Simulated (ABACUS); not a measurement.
**Band-structure run, with input and output: Mo**

System: Mo (Im-3m, 1 atom in the cell).
Method: Kohn-Sham DFT of a periodic cell, AM05, PseudoDojo NC SR 0.5 PBE stringent, no spin polarisation (ABACUS 3.10.1).

The structure derives from a Materials Project entry. It belongs to a series of runs on one base structure; here: bands on the converged density.

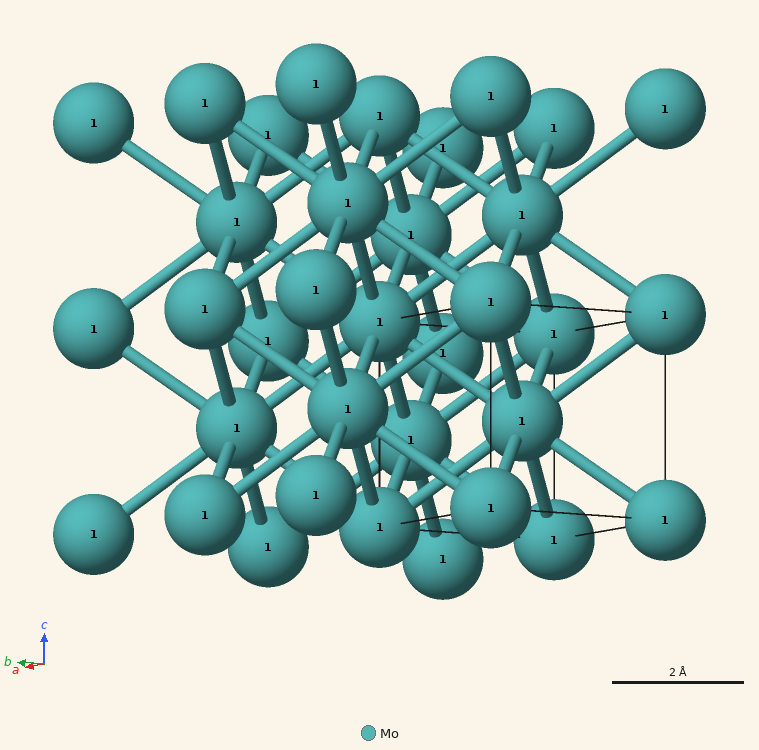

**Figure 1.** The structure as given in the input (ball-and-stick view of the cell 2 times as large as that of the calculation, set on its symmetry axes, repeated 2 × 2 × 2, seen at an oblique angle; atoms are numbered from 1 in the order of the input). Near neighbours in the crystal (not all of them lie inside the picture): Mo has 8 Mo at 2.74 Å.

Input file
```
INPUT_PARAMETERS
suffix              Mo
calculation         nscf
basis_type          pw
pseudo_dir          ./
symmetry            -1
dft_functional      GGA_X_AM05+GGA_C_AM05
ecutwfc             81.0
pseudo_rcut         10
nspin               1
nbands              17
ks_solver           dav
smearing_method     fd
smearing_sigma      0.00367493
scf_thr             1e-08
scf_nmax            100
mixing_type         broyden
mixing_beta         0.7
init_chg            file
pw_diag_thr         1e-07
out_band            1
kpar                4
```

File STRU
```
ATOMIC_SPECIES
Mo 95.9500 Mo.upf

LATTICE_CONSTANT
1.8897261246

LATTICE_VECTORS
-1.5838089719 1.5838089719 1.5838089719
1.5838089719 -1.5838089719 1.5838089719
1.5838089719 1.5838089719 -1.5838089719

ATOMIC_POSITIONS
Direct

Mo
0.0
1
0.0000000000 0.0000000000 0.0000000000 1 1 1
```

File KPT
```
K_POINTS
8
Line
0.00000000 0.00000000 0.00000000 10 // G
0.50000000 -0.50000000 0.50000000 10 // H
0.00000000 0.00000000 0.50000000 10 // N
0.00000000 0.00000000 0.00000000 10 // G
0.25000000 0.25000000 0.25000000 10 // P
0.50000000 -0.50000000 0.50000000 1 // H
0.25000000 0.25000000 0.25000000 10 // P
0.00000000 0.00000000 0.50000000 1 // N
```

Launched with:
```bash
OMP_NUM_THREADS=1 mpirun -np 4 abacus > log
```

The program's output
```
ABACUS v3.10.1

               Atomic-orbital Based Ab-initio Computation at UStc

 ------------------------------------------------------------------------------------

 READING GENERAL INFORMATION
                           global_out_dir = OUT.Mo/
                           global_in_card = INPUT
                               pseudo_dir = ./
                              orbital_dir =
                                    DSIZE = 4
                                    GSIZE = 1

 READING UNITCELL INFORMATION
                                    ntype = 1
                  lattice constant (Bohr) = 1.88973
              lattice constant (Angstrom) = 1

 READING ATOM TYPE 1
                               atom label = Mo
                      L=0, number of zeta = 1
                      L=1, number of zeta = 1
                      L=2, number of zeta = 1
             number of atom for this type = 1

                        TOTAL ATOM NUMBER = 1
DIRECT COORDINATES
    atom                   x                   y                   z     mag                  vx                  vy                  vz
taud_Mo1            0.0000000000        0.0000000000        0.0000000000  0.0000        0.0000000000        0.0000000000        0.0000000000

                          Volume (Bohr^3) = 107.242
                             Volume (A^3) = 15.8916

 Lattice vectors: (Cartesian coordinate: in unit of a_0)
             -1.58381            +1.58381            +1.58381
             +1.58381            -1.58381            +1.58381
             +1.58381            +1.58381            -1.58381
 Reciprocal vectors: (Cartesian coordinate: in unit of 2 pi/a_0)
                   +0           +0.315695           +0.315695
            +0.315695                  +0           +0.315695
            +0.315695           +0.315695                  +0
 The esolver type has been set to : ksdft_pw

                PAO radial cut off (Bohr) = 10

 Read in pseudopotential file is Mo.upf
                     pseudopotential type = NC
          exchange-correlation functional = PBE
                 nonlocal core correction = 1
                        valence electrons = 14
                                     lmax = 2
                           number of zeta = 4
                     number of projectors = 6
                           L of projector = 0
                           L of projector = 0
                           L of projector = 1
                           L of projector = 1
                           L of projector = 2
                           L of projector = 2
 XC functional updated to : GGA_X_AM05+GGA_C_AM05
          exchange-correlation functional = GGA_X_AM05+GGA_C_AM05
     initial pseudo atomic orbital number = 10

 SETUP THE ELECTRONS NUMBER
            electron number of element Mo = 14
      total electron number of element Mo = 14
            AUTOSET number of electrons:  = 14
                           occupied bands = 7
                                   NBANDS = 17
                                   NLOCAL = 9

%%%%%%%%%%%%%%%%%%%%%%%%%%%%%%%%%%%%%%%%%%%%%%%%%%%%%%%%%%%%%%%%%%%%%%%%%%%%%%%%%%%%%%%%%%%%%%%%%%%%%%%%%%
 Warning: the number of valence electrons in pseudopotential > 6 for Mo: [Kr] 4d5 5s1
 Pseudopotentials with additional electrons can yield (more) accurate outcomes, but may be less efficient.
 If you're confident that your chosen pseudopotential is appropriate, you can safely ignore this warning.
%%%%%%%%%%%%%%%%%%%%%%%%%%%%%%%%%%%%%%%%%%%%%%%%%%%%%%%%%%%%%%%%%%%%%%%%%%%%%%%%%%%%%%%%%%%%%%%%%%%%%%%%%%

 SETUP THE PLANE WAVE BASIS
 energy cutoff for charge/potential (unit:Ry) = 324
            fft grid for charge/potential = [ 30, 30, 30 ]
                        fft grid division = [ 1, 1, 1 ]
        big fft grid for charge/potential = [ 30, 30, 30 ]
                                     nbxx = 27000
                                     nrxx = 27000

 SETUP PLANE WAVES FOR CHARGE/POTENTIAL
                    number of plane waves = 10641
                         number of sticks = 657

 PARALLEL PW FOR CHARGE/POTENTIAL
     PROC   COLUMNS(POT)             PW
        1            657          10641
 --------------- sum -------------------
        1            657          10641
                            number of |g| = 137
                                  max |g| = 29.301
                                  min |g| = 0

----------- Double Check Mixing Parameters Begin ------------
mixing_type: broyden
mixing_beta: 0.7
mixing_gg0: 1
mixing_gg0_min: 0.1
mixing_ndim: 8
----------- Double Check Mixing Parameters End ------------

 SETUP K-POINTS
                                    nspin = 1
                                   nkstot = 62
K-POINTS DIRECT COORDINATES
 KPOINTS    DIRECT_X    DIRECT_Y    DIRECT_Z  WEIGHT
       1  0.00000000  0.00000000  0.00000000  1.0000
       2  0.05000000 -0.05000000  0.05000000  1.0000
       3  0.10000000 -0.10000000  0.10000000  1.0000
       4  0.15000000 -0.15000000  0.15000000  1.0000
       5  0.20000000 -0.20000000  0.20000000  1.0000
       6  0.25000000 -0.25000000  0.25000000  1.0000
       7  0.30000000 -0.30000000  0.30000000  1.0000
       8  0.35000000 -0.35000000  0.35000000  1.0000
       9  0.40000000 -0.40000000  0.40000000  1.0000
      10  0.45000000 -0.45000000  0.45000000  1.0000
      11  0.50000000 -0.50000000  0.50000000  1.0000
      12  0.45000000 -0.45000000  0.50000000  1.0000
      13  0.40000000 -0.40000000  0.50000000  1.0000
      14  0.35000000 -0.35000000  0.50000000  1.0000
      15  0.30000000 -0.30000000  0.50000000  1.0000
      16  0.25000000 -0.25000000  0.50000000  1.0000
      17  0.20000000 -0.20000000  0.50000000  1.0000
      18  0.15000000 -0.15000000  0.50000000  1.0000
      19  0.10000000 -0.10000000  0.50000000  1.0000
      20  0.05000000 -0.05000000  0.50000000  1.0000
      21  0.00000000  0.00000000  0.50000000  1.0000
      22  0.00000000  0.00000000  0.45000000  1.0000
      23  0.00000000  0.00000000  0.40000000  1.0000
      24  0.00000000  0.00000000  0.35000000  1.0000
      25  0.00000000  0.00000000  0.30000000  1.0000
      26  0.00000000  0.00000000  0.25000000  1.0000
      27  0.00000000  0.00000000  0.20000000  1.0000
      28  0.00000000  0.00000000  0.15000000  1.0000
      29  0.00000000  0.00000000  0.10000000  1.0000
      30  0.00000000  0.00000000  0.05000000  1.0000
[... 32 further k points ...]

           k-point number in this process = 16
       minimum distributed K point number = 15

[... K-POINTS CARTESIAN COORDINATES: 16 rows ...]

[... K-POINTS DIRECT COORDINATES: 16 rows ...]

 SETUP PLANE WAVES FOR WAVE FUNCTIONS
     energy cutoff for wavefunc (unit:Ry) = 81
              fft grid for wave functions = [ 30, 30, 30 ]
                    number of plane waves = 1865
                         number of sticks = 205

 PARALLEL PW FOR WAVE FUNCTIONS
     PROC   COLUMNS(POT)             PW
        1            205           1865
 --------------- sum -------------------
        1            205           1865

 SETUP NONLOCAL PSEUDOPOTENTIALS IN PLANE WAVE BASIS
 Mo non-local projectors:
 projector 1 L=0
 projector 2 L=0
 projector 3 L=1
 projector 4 L=1
 projector 5 L=2
 projector 6 L=2
      TOTAL NUMBER OF NONLOCAL PROJECTORS = 18

 Init Non-Local PseudoPotential table :
 Init Non-Local-Pseudopotential done.

                                     npwx = 1337

 Make real space PAO into reciprocal space.
       max mesh points in Pseudopotential = 1001
     dq(describe PAO in reciprocal space) = 0.01
                                    max q = 1084

 number of pseudo atomic orbitals for Mo is 4
WARNING: norm of atomic wavefunction # 3 of atomic type Mo is 0.999963, renormalized
WARNING: norm of atomic wavefunction # 4 of atomic type Mo is 0.999469, renormalized

 -------------------------------------------
 NONSELF-CONSISTENT
 -------------------------------------------
                                 init_chg = file
 try to read charge from file
 Read in the charge density: OUT.Mo//Mo-CHARGE-DENSITY.restart

 PW ALGORITHM --------------- ION=   1  ELEC=   1--------------------------------
 k(1/62) Iter steps (avg)=14 threshold=1e-07
 k(2/62) Iter steps (avg)=18 threshold=1e-07
 k(3/62) Iter steps (avg)=16 threshold=1e-07
 k(4/62) Iter steps (avg)=16 threshold=1e-07
 k(5/62) Iter steps (avg)=15 threshold=1e-07
 k(6/62) Iter steps (avg)=14 threshold=1e-07
 k(7/62) Iter steps (avg)=20 threshold=1e-07
 k(8/62) Iter steps (avg)=15 threshold=1e-07
 k(9/62) Iter steps (avg)=15 threshold=1e-07
 k(10/62) Iter steps (avg)=23 threshold=1e-07
 k(11/62) Iter steps (avg)=15 threshold=1e-07
 k(12/62) Iter steps (avg)=30 threshold=1e-07
 k(13/62) Iter steps (avg)=22 threshold=1e-07
 k(14/62) Iter steps (avg)=19 threshold=1e-07
 k(15/62) Iter steps (avg)=16 threshold=1e-07
 k(16/62) Iter steps (avg)=15 threshold=1e-07
[... levels at 16 k points of this process ...]

 Density error is 0.00000000000
                          Error Threshold = 1.00000000000e-07
----------------------------------------------------------
     Energy           Rydberg                 eV
----------------------------------------------------------
 E_KohnSham     -140.3724882410      -1909.8656825151
 E_KS(sigma->0) -140.3722408184      -1909.8623161588
 E_Harris       -140.3724882410      -1909.8656825151
 E_band         -4.2299407076        -57.5512958256
 E_one_elec     -18.7190066438       -254.6851512558
 E_Hartree      17.8534124876        242.9081385761
 E_xc           -20.3453481272       -276.8126623241
 E_Ewald        -119.1610511124      -1621.2692747985
 E_entropy(-TS) -0.0004948451        -0.0067327127
 E_descf        0.0000000000         0.0000000000
 E_exx          0.0000000000         0.0000000000
 E_Fermi        1.5590823097         21.2124030628
----------------------------------------------------------

 charge density convergence is achieved
 final etot is -1909.8656825 eV
 EFERMI = 21.212403063 eV

 STATE ENERGY(eV) AND OCCUPATIONS    NSPIN == 1
 1/16 kpoint (Cartesian) = 0.0000 0.0000 0.0000 (1289 pws)
       1       -40.2430      0.0322581
       2       -13.5701      0.0322581
       3       -13.5701      0.0322581
       4       -13.5701      0.0322581
       5        13.6296      0.0322581
       6        19.5671      0.0322581
       7        19.5671      0.0322581
       8        19.5671      0.0322581
       9        22.5147    1.57405e-13
      10        22.5147    1.57403e-13
      11        35.6962        0.00000
      12        35.6962        0.00000
      13        35.6962        0.00000
      14        46.9066        0.00000
      15        46.9066        0.00000
      16        50.2794        0.00000
      17        50.2794        0.00000

 2/16 kpoint (Cartesian) = 0.0000 0.031569 0.0000 (1333 pws)
       1       -40.2310      0.0322581
       2       -13.6188      0.0322581
       3       -13.5919      0.0322581
       4       -13.5919      0.0322581
       5        13.8477      0.0322581
       6        19.5530      0.0322581
       7        19.5530      0.0322581
       8        19.6634      0.0322581
       9        22.2275    4.91186e-11
      10        22.6159    2.08054e-14
      11        35.9297        0.00000
      12        36.0596        0.00000
      13        36.0596        0.00000
      14        44.6930        0.00000
      15        47.3043        0.00000
      16        50.0014        0.00000
      17        50.0014        0.00000

 3/16 kpoint (Cartesian) = 0.0000 0.063139 0.0000 (1329 pws)
       1       -40.1966      0.0322581
       2       -13.7520      0.0322581
       3       -13.6557      0.0322581
       4       -13.6557      0.0322581
       5        14.4656      0.0322581
       6        19.5427      0.0322581
       7        19.5427      0.0322581
       8        19.9487      0.0322581
       9        21.4650    0.000204887
      10        22.8989    7.23719e-17
      11        36.5321        0.00000
      12        37.0867        0.00000
      13        37.0867        0.00000
      14        41.4900        0.00000
      15        48.4890        0.00000
      16        48.9679        0.00000
      17        48.9679        0.00000

 4/16 kpoint (Cartesian) = 0.0000 0.094708 0.0000 (1337 pws)
       1       -40.1443      0.0322581
       2       -13.9355      0.0322581
       3       -13.7560      0.0322581
       4       -13.7560      0.0322581
       5        15.3711      0.0322581
       6        19.6122      0.0322581
       7        19.6122      0.0322581
       8        20.4118      0.0322581
       9        20.4339      0.0322581
      10        23.3006    2.34696e-20
      11        37.3138        0.00000
      12        38.5582        0.00000
      13        38.5582        0.00000
      14        38.6912        0.00000
      15        47.2060        0.00000
      16        47.2060        0.00000
      17        50.4163        0.00000

 5/16 kpoint (Cartesian) = 0.0000 0.12628 0.0000 (1325 pws)
       1       -40.0804      0.0322581
       2       -14.1279      0.0322581
       3       -13.8837      0.0322581
       4       -13.8837      0.0322581
       5        16.3589      0.0322581
       6        19.3212      0.0322581
       7        19.8416      0.0322581
       8        19.8416      0.0322581
       9        21.0323      0.0314018
      10        23.7368    3.82042e-24
      11        36.7417        0.00000
      12        38.1366        0.00000
      13        39.8010        0.00000
      14        39.8010        0.00000
      15        45.6892        0.00000
      16        45.6892        0.00000
      17        51.3649        0.00000

 6/16 kpoint (Cartesian) = 0.0000 0.15785 0.0000 (1333 pws)
       1       -40.0126      0.0322581
       2       -14.2933      0.0322581
       3       -14.0270      0.0322581
       4       -14.0270      0.0322581
       5        17.1031      0.0322581
       6        18.2545      0.0322581
       7        20.2903      0.0322581
       8        20.2903      0.0322581
       9        21.7774    3.99394e-07
      10        24.2284    2.04931e-28
      11        35.9467        0.00000
      12        38.9344        0.00000
      13        39.2341        0.00000
      14        39.2341        0.00000
      15        46.2380        0.00000
      16        46.2380        0.00000
      17        49.6548        0.00000

[... levels at 10 further k points ...]

 --------------------------------------------
 !FINAL_ETOT_IS -1909.865682515120 eV
 --------------------------------------------

 Output bands in file: OUT.Mo/BANDS_1.dat
```

Standard output
```
ABACUS v3.10.1

               Atomic-orbital Based Ab-initio Computation at UStc

 dft_functional readin is: GGA_X_AM05+GGA_C_AM05
 dft_functional in pseudopot file is: PBE
 Please make sure this is what you need

%%%%%%%%%%%%%%%%%%%%%%%%%%%%%%%%%%%%%%%%%%%%%%%%%%%%%%%%%%%%%%%%%%%%%%%%%%%%%%%%%%%%%%%%%%%%%%%%%%%%%%%%%
 Warning: the number of valence electrons in pseudopotential > 6 for Mo: [Kr] 4d5 5s1
 Pseudopotentials with additional electrons can yield (more) accurate outcomes, but may be less efficient.
 If you're confident that your chosen pseudopotential is appropriate, you can safely ignore this warning.
%%%%%%%%%%%%%%%%%%%%%%%%%%%%%%%%%%%%%%%%%%%%%%%%%%%%%%%%%%%%%%%%%%%%%%%%%%%%%%%%%%%%%%%%%%%%%%%%%%%%%%%%%

 UNIFORM GRID DIM        : 30 * 30 * 30
 UNIFORM GRID DIM(BIG)   : 30 * 30 * 30
func,idGGA_X_AM05 120
func,idGGA_C_AM05 135
 ---------------------------------------------------------
 ---------------------------------------------------------
 SPIN    KPOINTS         PROCESSORS  THREADS
 1       62              4           4
 ---------------------------------------------------------
 Use plane wave basis
 ---------------------------------------------------------
 ELEMENT NATOM       XC
 Mo      1
 ---------------------------------------------------------
 Initial plane wave basis and FFT box
 ---------------------------------------------------------
 -------------------------------------------
 NONSELF-CONSISTENT :
 -------------------------------------------
 START CHARGE      : file
 ITER       ETOT/eV          EDIFF/eV         DRHO     TIME/s
 DA1     -1.90986568e+03   0.00000000e+00   0.0000e+00   3.38
```

Key numbers

- outcome: converged
- space group (tolerance 0.01 Å): Im-3m (229)
- electrons treated: 14
- Fermi energy of the self-consistent step: 20.984 eV
- hardware: 4 threads of Intel Xeon @ 2.50GHz (Skylake/Cascade Lake), 16 GiB of memory available, shared host
- wall time: 3.8 s (CPU time 15 s)
- peak memory: 0.36 GiB
